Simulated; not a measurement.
## Geometry relaxation of SiH₄O

- system: SiH₄O
- method: RKS PBE0-D4/def2-TZVP

Figures and captions count atoms from 1; the log counts them from 0 in places.

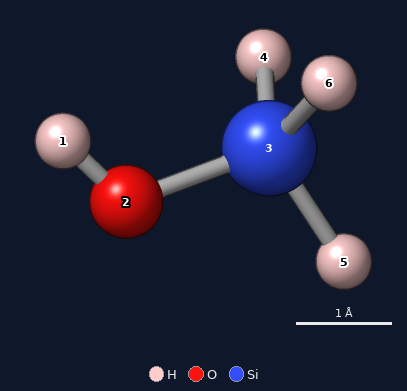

*The starting structure (ball-and-stick view, seen at a tilt; atoms are numbered from 1 in the order of the input).*

Bond lengths as drawn: H–O 0.96 Å, H–Si 1.48 to 1.49 Å and O–Si 1.65 Å.

## The input
```yaml
crystal:
  periodic: [false, false, false]
  atoms:
    - {symbol: H, position_ang: [0.417821, 1.951406, -0.808206]}
    - {symbol: O, position_ang: [0.629624, 1.017014, -0.799308]}
    - {symbol: Si, position_ang: [0.742877, 0.230199, -2.250038]}
    - {symbol: H, position_ang: [-0.534378, 0.307356, -3.007895]}
    - {symbol: H, position_ang: [1.057519, -1.176389, -1.916646]}
    - {symbol: H, position_ang: [1.823218, 0.814404, -3.089552]}
basis:
  gaussian: {orbitals: def2-TZVP}
hamiltonian: {xc: pbe0, dispersion: d4}
relax: {f_tol: 0.005, max_steps: 200}
```

Launched with:
```bash
dft run in.yaml --threads 8 --pin off --events-out ev --progress --plain --max-ram 19148MiB
```

## The program's output
```
Functional definition: PBE0
  name "PBE0"
  cite "Adamo & Barone, J. Chem. Phys. 110, 6158 (1999) doi:10.1063/1.478522"
  cite "Perdew, Burke & Ernzerhof, Phys. Rev. Lett. 77, 3865 (1996) doi:10.1103/PhysRevLett.77.3865"
  parent pbe
  parameter a = 0.25
  parameter kappa = 0.804
  parameter beta = 0.06672455060314922
  exchange = (1 - a)*pbe_x(kappa = kappa, mu = beta*pi^2/3) + a*exact_x
  correlation = pbe_c(beta = beta)
595 factors; their error is unknown
mean field evaluation 1: about -9982.2037 eV, gradient 5.0e1 eV
mean field evaluation 2: about -9974.3764 eV, gradient 8.2e1 eV
mean field evaluation 4: about -9986.1911 eV, gradient 1.1e0 eV
mean field evaluation 8: about -9986.2319 eV, gradient 1.8e-1 eV
mean field -9986.23196553 eV, -366.9872558220 hartree, gradient 4.2e-5 eV, S^2 0.000000; 0 other end points of the search recorded, 0 dependent functions left out
the calculation of the forces begins
reference -9986.23199095 eV, -366.9872567561 hartree; 13, 13 occupied and 79, 79 virtual orbitals, 595 factors
relax step   1: F+E_penalty+E_count = -9986.28493592 eV  Δ(F+E_penalty+E_count) = +0.000e0 eV  max|allowed force component| = 2.444e-1 eV/Å  Δτ_max = 0.0000 Å  (22 SCF iters, accepted)
these checks for a lower state are left out or cut short: starts, cluster_reference, orbital_swaps, neighbouring_geometries, increment
595 factors; their error is unknown
mean field evaluation 16: about -9986.1948 eV, gradient 3.6e-1 eV
mean field -9986.23303724 eV, -366.9872952067 hartree, gradient 8.4e-6 eV, S^2 0.000000; 0 other end points of the search recorded, 0 dependent functions left out
the calculation of the forces begins
reference -9986.23306264 eV, -366.9872961403 hartree; 13, 13 occupied and 79, 79 virtual orbitals, 595 factors
relax step   2: F+E_penalty+E_count = -9986.28601608 eV  Δ(F+E_penalty+E_count) = -1.080e-3 eV  max|allowed force component| = 1.187e-1 eV/Å  Δτ_max = 0.0068 Å  (28 SCF iters, accepted)
these checks for a lower state are left out or cut short: starts, cluster_reference, orbital_swaps, neighbouring_geometries, increment
595 factors; their error is unknown
mean field -9986.23282511 eV, -366.9872874111 hartree, gradient 8.3e-6 eV, S^2 0.000000; 0 other end points of the search recorded, 0 dependent functions left out
the calculation of the forces begins
reference -9986.23285045 eV, -366.9872883424 hartree; 13, 13 occupied and 79, 79 virtual orbitals, 595 factors
relax step   3: F+E_penalty+E_count = -9986.28584625 eV  Δ(F+E_penalty+E_count) = +1.698e-4 eV  max|allowed force component| = 1.406e-1 eV/Å  Δτ_max = 0.0067 Å  (29 SCF iters, rejected (line search))
these checks for a lower state are left out or cut short: starts, cluster_reference, orbital_swaps, neighbouring_geometries, increment
595 factors; their error is unknown
mean field evaluation 32: about -9986.2333 eV, gradient 1.8e-1 eV
mean field -9986.23328155 eV, -366.9873041850 hartree, gradient 8.3e-6 eV, S^2 0.000000; 0 other end points of the search recorded, 0 dependent functions left out
the calculation of the forces begins
reference -9986.23330692 eV, -366.9873051174 hartree; 13, 13 occupied and 79, 79 virtual orbitals, 595 factors
relax step   4: F+E_penalty+E_count = -9986.28628024 eV  Δ(F+E_penalty+E_count) = -2.642e-4 eV  max|allowed force component| = 4.441e-3 eV/Å  Δτ_max = 0.0023 Å  (29 SCF iters, accepted)
```

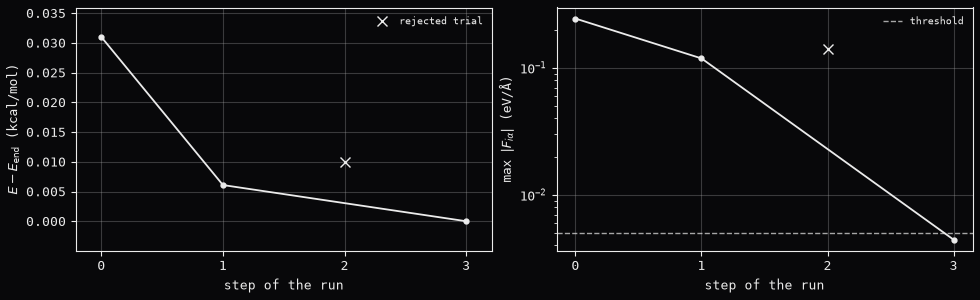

*Progress of the relaxation, step by step (the first geometry is step 0 here and step 1 in the log).*

The energy falls by 0.03 kcal/mol in 3 geometry steps. The largest force component goes from 0.24 to 0.0044 eV/Å. The line search rejected the trial step at point 2 (counted from 0) and went back. The largest move after the best rigid fit is that of Si3, 0.008 Å. Largest moves by element: Si 0.008 Å, H 0.007 Å, O 0.004 Å. Among the contacts that change: O2–Si3 1.654 → 1.648 Å. (Atoms are counted from 1 in the order of the input.)

```
595 factors; their error is unknown
mean field -9986.23328155 eV, -366.9873041850 hartree, gradient 4.4e-5 eV, S^2 0.000000; 1 other end points of the search recorded, 0 dependent functions left out
the calculation of the forces begins
reference -9986.23330692 eV, -366.9873051174 hartree; 13, 13 occupied and 79, 79 virtual orbitals, 595 factors
Total energy: -9986.28630561 eV, -366.9892527831 hartree
Atom 0 at     0.419457     1.951100    -0.807086 Å, force     0.001243    -0.003475    -0.004441 eV/Å
Atom 1 at     0.626416     1.016222    -0.797304 Å, force    -0.000876     0.000904     0.004211 eV/Å
Atom 2 at     0.743063     0.235039    -2.243396 Å, force     0.000099     0.002913    -0.001208 eV/Å
Atom 3 at    -0.530970     0.305724    -3.010777 Å, force    -0.000827    -0.001024     0.001169 eV/Å
Atom 4 at     1.057876    -1.174677    -1.918776 Å, force    -0.000716     0.000052    -0.000340 eV/Å
Atom 5 at     1.820838     0.810582    -3.094305 Å, force     0.001076     0.000630     0.000608 eV/Å
Dipole moment:    -0.060309     0.253302    -0.109031 e Å
```

## Trajectory as extended XYZ (Å, eV, eV/Å), 4 frames, from step=1 to step=4
```
6
Properties=species:S:1:pos:R:3:forces:R:3 step=1 energy=-9986.28494
H     0.4178    1.9514   -0.8082    0.0096  -0.0388  -0.0238
O     0.6296    1.0170   -0.7993   -0.0050  -0.0722  -0.1205
Si    0.7429    0.2302   -2.2500    0.0020   0.1701   0.2444
H    -0.5344    0.3074   -3.0079   -0.0100  -0.0166  -0.0355
H     1.0575   -1.1764   -1.9166    0.0011  -0.0202  -0.0202
H     1.8232    0.8144   -3.0896    0.0024  -0.0223  -0.0444
6
Properties=species:S:1:pos:R:3:forces:R:3 step=2 energy=-9986.28602
H     0.4180    1.9518   -0.8058    0.0016  -0.0043  -0.0120
O     0.6275    1.0174   -0.7959    0.0070  -0.0596  -0.0924
Si    0.7435    0.2343   -2.2455   -0.0080   0.0684   0.1187
H    -0.5311    0.3050   -3.0106   -0.0072   0.0015  -0.0071
H     1.0570   -1.1749   -1.9190    0.0037  -0.0060  -0.0011
H     1.8217    0.8104   -3.0948    0.0029  -0.0002  -0.0062
6
Properties=species:S:1:pos:R:3:forces:R:3 step=3 energy=-9986.28585 accepted=F
H     0.4205    1.9498   -0.8081    0.0147  -0.0647  -0.0001
O     0.6264    1.0135   -0.8012   -0.0264   0.1406   0.1311
Si    0.7429    0.2355   -2.2437    0.0081  -0.0605  -0.1012
H    -0.5321    0.3063   -3.0096    0.0028  -0.0038  -0.0083
H     1.0576   -1.1734   -1.9163    0.0014  -0.0079  -0.0125
H     1.8214    0.8123   -3.0928   -0.0005  -0.0039  -0.0090
6
Properties=species:S:1:pos:R:3:forces:R:3 step=4 energy=-9986.28628
H     0.4195    1.9511   -0.8071    0.0012  -0.0035  -0.0044
O     0.6264    1.0162   -0.7973   -0.0009   0.0009   0.0042
Si    0.7431    0.2350   -2.2434    0.0001   0.0029  -0.0012
H    -0.5310    0.3057   -3.0108   -0.0008  -0.0010   0.0012
H     1.0579   -1.1747   -1.9188   -0.0007   0.0001  -0.0003
H     1.8208    0.8106   -3.0943    0.0011   0.0006   0.0006
```

## Key numbers

| quantity | value |
| --- | --- |
| outcome | converged |
| total energy | −9986.2863 eV |
| mean-field energy | −9986.2333 eV |
| dispersion energy | −0.0530 eV |
| SCF solution under orbital rotations | stable |
| largest force (length of the vector) at the end | 0.006 eV/Å |
| dipole moment | 1.36 D |
| hardware | 8 threads of Arm Neoverse V1, 23 GiB of memory available, shared host |
| wall time | 1.5 s (CPU time 8.8 s) |
| peak memory | 0.72 GiB |
